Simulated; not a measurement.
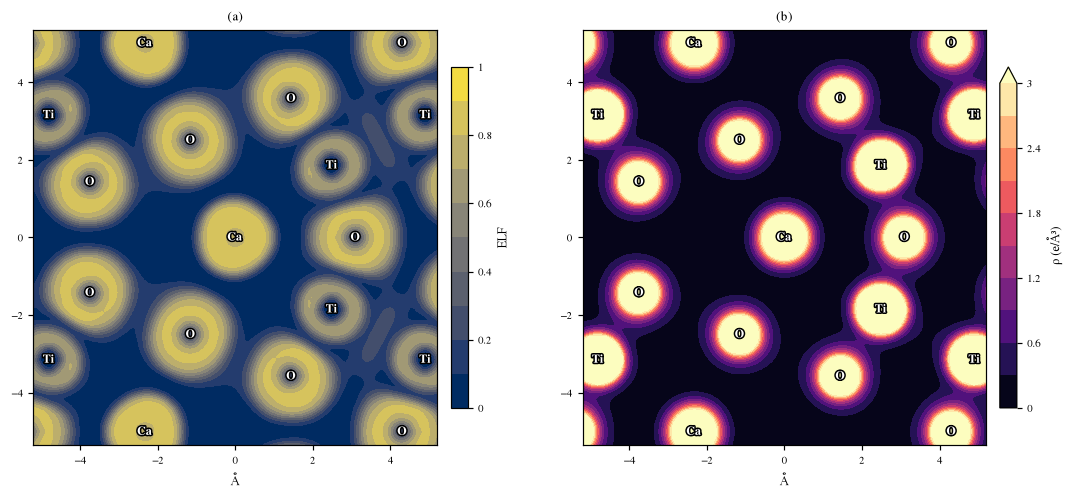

The picture shows: CaTi₂O₄. (a) ELF; (b) valence electron density on the (100) plane of the conventional cell.

Space group Cmcm; computed without spin polarisation.

These are results of an electronic-structure code, DFT PBEsol, scalar-relativistic, plane waves, PAW, not measurements.

The density is the valence pseudo-density of a PAW calculation; it isn't the true density close to the nuclei.

```yaml
crystal:
  lattice:
    - [3.02609, 0.00000, 0.00000]
    - [0.00000, 9.69906, 0.00000]
    - [0.00000, 0.00000, 10.01131]
  atoms:
    - { symbol: Ca, position: [0.00000, 0.61975, 0.25000] }
    - { symbol: Ca, position: [0.50000, 0.11975, 0.25000] }
    - { symbol: Ca, position: [0.00000, 0.38025, 0.75000] }
    - { symbol: Ca, position: [0.50000, 0.88025, 0.75000] }
    - { symbol: Ti, position: [0.00000, 0.87578, 0.43524] }
    - { symbol: Ti, position: [0.50000, 0.37578, 0.43524] }
    - { symbol: Ti, position: [0.00000, 0.12422, 0.56476] }
    - { symbol: Ti, position: [0.50000, 0.62422, 0.56476] }
    - { symbol: Ti, position: [0.00000, 0.87578, 0.06476] }
    - { symbol: Ti, position: [0.50000, 0.37578, 0.06476] }
    - { symbol: Ti, position: [0.00000, 0.12422, 0.93524] }
    - { symbol: Ti, position: [0.50000, 0.62422, 0.93524] }
    - { symbol: O, position: [0.00000, 0.50000, 0.50000] }
    - { symbol: O, position: [0.50000, 0.00000, 0.50000] }
    - { symbol: O, position: [0.00000, 0.50000, 0.00000] }
    - { symbol: O, position: [0.50000, 0.00000, 0.00000] }
    - { symbol: O, position: [0.00000, 0.93783, 0.25000] }
    - { symbol: O, position: [0.50000, 0.43783, 0.25000] }
    - { symbol: O, position: [0.00000, 0.06217, 0.75000] }
    - { symbol: O, position: [0.50000, 0.56217, 0.75000] }
    - { symbol: O, position: [0.00000, 0.76724, 0.60733] }
    - { symbol: O, position: [0.50000, 0.26724, 0.60733] }
    - { symbol: O, position: [0.00000, 0.23276, 0.39267] }
    - { symbol: O, position: [0.50000, 0.73276, 0.39267] }
    - { symbol: O, position: [0.00000, 0.76724, 0.89267] }
    - { symbol: O, position: [0.50000, 0.26724, 0.89267] }
    - { symbol: O, position: [0.00000, 0.23276, 0.10733] }
    - { symbol: O, position: [0.50000, 0.73276, 0.10733] }
```

> Interpret the plot.

The section cuts through Ca, Ti and O sites. Ti–O (1.95 Å): ρ at the midpoint is about 0.71 e/Å³; the ELF peaks at about 0.85 in the valence shell of O, 0.6 Å from its nucleus, and is about 0.20 at the midpoint (no shared electron pair shows on this line). Ti–Ti (2.74 Å): the density is about 0.26 e/Å³ at the midpoint; the ELF is about 0.25 at the midpoint: no localised pair shows between them. Ti–O (2.02 Å): ρ at the midpoint is about 0.61 e/Å³; the ELF peaks at about 0.85 in the valence shell of O, 0.6 Å from its nucleus, and is about 0.20 at the midpoint (no localised pair shows between them). Between the atoms the lowest density in this plane is 0.04 e/Å³. The features right at Ca and Ti lie inside the PAW spheres, where the map follows smoothed inner orbitals and isn't to be read closely.

> Metal or insulator at this level of theory?

It is metallic or semimetallic at this level of theory: no gap opens; semilocal functionals without U, or without the true magnetic order, often close the gap of such compounds.

The PBEsol cell relaxation behind this (14 atoms in its input) took 4.7 min of wall time on 4 threads of Intel Xeon at 2.5 GHz (Skylake/Cascade Lake), with a peak memory of 1.4 GiB. Command: `dft run input.yaml --threads 4 --pin off --max-ram 10240MiB --backend cpu --events-out ev --progress --plain --runs-dir out`. The host was shared, so the time is rough. The program was a development build.
